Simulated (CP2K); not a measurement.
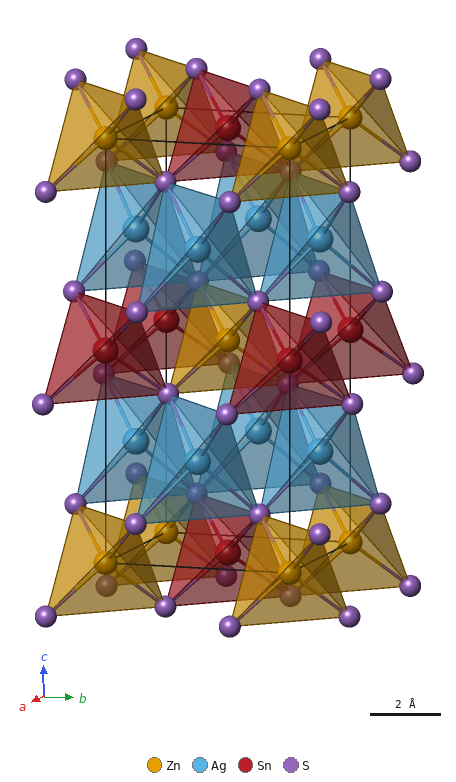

The input geometry (polyhedral view of the cell 2 times as large as that of the calculation, set on its symmetry axes, seen slightly off an axis; polyhedra are completed across the faces of the cell). An atom can appear more than once, as a periodic image.

## Run report: ZnAg2SnS4, single-point calculation

ZnAg2SnS4 (I-42m, 8 atoms in the cell), computed with DFT, PBE, Gaussian and plane waves, basis DZVP-MOLOPT-SR-GTH, GTH potentials (CP2K 2026.2).

The structure derives from a Materials Project entry. The geometry comes from this level: r2SCAN (a point of a series of volumes). It belongs to a series of runs on one base structure; here: volume +6%.

Input file:
```
&GLOBAL
 PROJECT run
 RUN_TYPE ENERGY_FORCE
 PRINT_LEVEL LOW
&END GLOBAL
&FORCE_EVAL
 METHOD QS
 STRESS_TENSOR ANALYTICAL
 &DFT
  BASIS_SET_FILE_NAME BASIS_MOLOPT
  POTENTIAL_FILE_NAME GTH_POTENTIALS
  &QS
   EXTRAPOLATION USE_GUESS
  &END QS
  &MGRID
   CUTOFF 500
   REL_CUTOFF 50
  &END MGRID
  &XC
   &XC_FUNCTIONAL PBE
   &END XC_FUNCTIONAL
  &END XC
  &KPOINTS
   SCHEME MONKHORST-PACK 5 5 5
   SYMMETRY F
   FULL_GRID F
  &END KPOINTS
  &SCF
   ADDED_MOS 14
   EPS_SCF 1e-6
   MAX_SCF 80
   &DIAGONALIZATION
   &END DIAGONALIZATION
   &MIXING
    METHOD BROYDEN_MIXING
    ALPHA 0.3
   &END MIXING
   &SMEAR
    METHOD FERMI_DIRAC
    ELECTRONIC_TEMPERATURE [K] 232
   &END SMEAR
   &PRINT
    &ITERATION_INFO
    &END ITERATION_INFO
   &END PRINT
  &END SCF
 &END DFT
 &SUBSYS
  &CELL
   A 7.36490349 0.00000000 0.00000000
   B 3.11900416 6.67185255 0.00000000
   C -5.24195382 -3.33592628 3.95415217
  &END CELL
  &COORD
   SCALED
   Zn 0.00000000 -0.00000000 0.00000000
   Ag 0.75000000 0.25000000 0.50000000
   Ag 0.25000000 0.75000000 0.50000000
   Sn 0.50000000 0.50000000 0.00000000
   S 0.64119965 0.12962042 0.00000000
   S 0.12962042 0.64119965 0.00000000
   S 0.35880035 0.35880035 0.48842077
   S 0.87037958 0.87037958 0.51157923
  &END COORD
  &KIND Zn
   BASIS_SET DZVP-MOLOPT-SR-GTH
   POTENTIAL GTH-PBE
  &END KIND
  &KIND Ag
   BASIS_SET DZVP-MOLOPT-SR-GTH
   POTENTIAL GTH-PBE
  &END KIND
  &KIND Sn
   BASIS_SET DZVP-MOLOPT-SR-GTH
   POTENTIAL GTH-PBE
  &END KIND
  &KIND S
   BASIS_SET DZVP-MOLOPT-SR-GTH
   POTENTIAL GTH-PBE
  &END KIND
 &END SUBSYS
 &PRINT
  &STRESS_TENSOR
  &END STRESS_TENSOR
  &FORCES
  &END FORCES
 &END PRINT
&END FORCE_EVAL
```

Run on 2 threads of Arm Neoverse V2, 24 GiB of memory available, shared host.

Launch command:
```bash
cp2k.psmp -i run.inp
```

Output:
```
t0zktt

 CP2K| version string:                                       CP2K version 2026.2
 CP2K|            -lib tblite libvori libbqb
 CP2K| Input file name                                                   run.inp

 GLOBAL| Force Environment number                                              1
 GLOBAL| Cholesky decomposition library                                ScaLAPACK
 GLOBAL| Direct generalized diagonalization requested                          F
 GLOBAL| Matrix multiplication library                                 ScaLAPACK

 GENERATE|  Preliminary Number of Bonds generated:                             0
 GENERATE|  Achieved consistency in connectivity generation.

 *******************************************************************************
 *******************************************************************************
 **                                                                           **
 **     #####                         ##              ##                      **
 **    ##   ##            ##          ##              ##                      **
 **   ##     ##                       ##            ######                    **
 **   ##     ##  ##   ##  ##   #####  ##  ##   ####   ##    #####    #####    **
 **   ##     ##  ##   ##  ##  ##      ## ##   ##      ##   ##   ##  ##   ##   **
 **   ##  ## ##  ##   ##  ##  ##      ####     ###    ##   ######   ######    **
 **    ##  ###   ##   ##  ##  ##      ## ##      ##   ##   ##       ##        **
 **     #######   #####   ##   #####  ##  ##  ####    ##    #####   ##        **
 **           ##                                                    ##        **
 **                                                                           **
 **                                                ... make the atoms dance   **
 **                                                                           **
 **                      J. Chem. Phys. 152, 194103 (2020)                    **
 **                                                                           **
 *******************************************************************************

 TOTAL NUMBERS AND MAXIMUM NUMBERS

  Total number of            - Atomic kinds:                                   4
                             - Atoms:                                          8
                             - Shell sets:                                     8
                             - Shells:                                        46
                             - Primitive Cartesian functions:                 37
                             - Cartesian basis functions:                    160
                             - Spherical basis functions:                    140

  Maximum angular momentum of- Orbital basis functions:                        3
                             - Local part of the GTH pseudopotential:          0
                             - Non-local part of the GTH pseudopotential:      4

 SCF PARAMETERS         Density guess:                                    ATOMIC
                        --------------------------------------------------------
                        max_scf:                                              80
                        max_scf_history:                                       0
                        max_diis:                                              4
                        --------------------------------------------------------
                        eps_scf:                                        1.00E-06
                        eps_scf_history:                                0.00E+00
                        eps_diis:                                       1.00E-01
                        eps_eigval:                                     1.00E-05
                        --------------------------------------------------------
                        level_shift [a.u.]:                             0.000000
                        added MOs                                        14    0
                        --------------------------------------------------------
                        Mixing method:                            BROYDEN_MIXING
                                                charge density mixing in g-space
                        --------------------------------------------------------
                        Smear method:                                FERMI_DIRAC
                        Electronic temperature [K]:                        232.0
                        Electronic temperature [a.u.]:                  7.35E-04
                        Accuracy threshold:                             1.00E-10
                        --------------------------------------------------------
                        No outer SCF

 Extrapolation method: initial_guess

 Number of electrons:                                                         62
 Number of occupied orbitals:                                                 31
 Number of molecular orbitals:                                                45

 Number of orbital functions:                                                140
 Number of independent orbital functions:                                    140

 SCF WAVEFUNCTION OPTIMIZATION

  ------------------------------------------------------------------------------
     1 NoMix/Diag. 0.30E+00    1.8     1.62739610      -179.1046399966 -1.79E+02
     2 Broy./Diag. 0.30E+00    2.6     0.09051307      -179.1110438342 -6.40E-03
     3 Broy./Diag. 0.30E+00    2.6     0.08163252      -179.0845630178  2.65E-02
     4 Broy./Diag. 0.30E+00    2.6     0.02231756      -179.1014010969 -1.68E-02
     5 Broy./Diag. 0.30E+00    2.6     0.00310577      -179.0684600225  3.29E-02
     6 Broy./Diag. 0.30E+00    2.6     0.00127278      -179.0296605156  3.88E-02
     7 Broy./Diag. 0.30E+00    2.6     0.00076798      -179.0167174152  1.29E-02
     8 Broy./Diag. 0.30E+00    2.6     0.00015311      -179.0195773441 -2.86E-03
     9 Broy./Diag. 0.30E+00    2.6     0.00007124      -179.0212927599 -1.72E-03
    10 Broy./Diag. 0.30E+00    2.6     0.00001871      -179.0216662130 -3.73E-04
    11 Broy./Diag. 0.30E+00    2.6     0.00000699      -179.0215905989  7.56E-05
    12 Broy./Diag. 0.30E+00    2.6     0.00000218      -179.0216068115 -1.62E-05
    13 Broy./Diag. 0.30E+00    2.6     0.00000291      -179.0216192294 -1.24E-05
    14 Broy./Diag. 0.30E+00    2.6     0.00000055      -179.0216179991  1.23E-06

  *** SCF run converged in    14 steps ***

  Electronic density on regular grids:        -61.9999999748        0.0000000252
  Core density on regular grids:               61.9999999913       -0.0000000087
  Total charge density on r-space grids:        0.0000000164
  Total charge density g-space grids:           0.0000000164

  Overlap energy of the core charge distribution:               0.00000000537657
  Self energy of the core charge distribution:               -303.59542731798069
  Core Hamiltonian energy:                                     89.35966102779329
  Hartree energy:                                              65.88875428270353
  Exchange-correlation energy:                                -30.67460177264484
  Electronic entropic energy:                                  -0.00000422432128
  Fermi energy:                                                 0.12012320623938

  Total energy:                                              -179.02161799911781
  Total energy (extrapolated to T->0):                       -179.02161588695716

 ENERGY| Total FORCE_EVAL ( QS ) energy [hartree]           -179.021619346965736

 FORCES| Atomic forces [hartree/bohr]
 FORCES|   Atom     x               y               z               |f|
 FORCES|      1  8.73545872E-06  5.56367836E-06  1.46431909E-05   1.79356013E-05
 FORCES|      2 -8.16114703E-07  4.55604182E-06 -2.82555658E-07   4.63717565E-06
 FORCES|      3  3.75082257E-06 -2.66236922E-06 -3.04339390E-07   4.60971824E-06
 FORCES|      4  2.03787492E-07  1.65351204E-07  1.07489201E-06   1.10646427E-06
 FORCES|      5 -7.39908104E-04 -1.31941678E-03 -2.59193489E-06   1.51272316E-03
 FORCES|      6 -1.50847458E-03 -1.11489184E-04 -2.56025222E-06   1.51259114E-03
 FORCES|      7  1.12391395E-03  7.15242263E-04 -7.18348041E-04   1.51353162E-03
 FORCES|      8  1.12301728E-03  7.14673679E-04  7.06112035E-04   1.50682464E-03
 FORCES| Sum     1.04224958E-05  6.63267542E-06 -2.25700471E-06
 FORCES| Total atomic force                                       1.25584582E-05

 STRESS| Analytical stress tensor [bar]
 STRESS|                        x                   y                   z
 STRESS|      x       -1.01276746984E+04  -1.07122608580E+03  -1.48645508868E+02
 STRESS|      y       -1.07122608580E+03  -9.12620978525E+03  -9.45362452447E+01
 STRESS|      z       -1.48645508868E+02  -9.45362452447E+01  -8.48674543854E+03
 STRESS| 1/3 Trace                                            -9.24687664072E+03
 STRESS| Determinant                                          -7.74406021449E+11

 STRESS| Eigenvectors and eigenvalues of the analytical stress tensor [bar]
 STRESS|                        1                   2                   3
 STRESS| Eigenvalues  -1.08227066930E+04  -8.47346082195E+03  -8.44446240719E+03
 STRESS|      x           0.841253009996     -0.062437846943     -0.537024104153
 STRESS|      y           0.535386297290     -0.041950821990      0.843564841141
 STRESS|      z           0.075198975035      0.997166808414      0.001862887585
```

Results in brief:

```csv
quantity,value
outcome,converged
space group (tolerance 0.01 Å),I-42m (121)
free energy,−4871.4264 eV
pressure,−0.92 GPa
largest force (length of the vector),0.078 eV/Å
wall time,42 s (CPU time 74 s)
peak memory,0.86 GiB
```
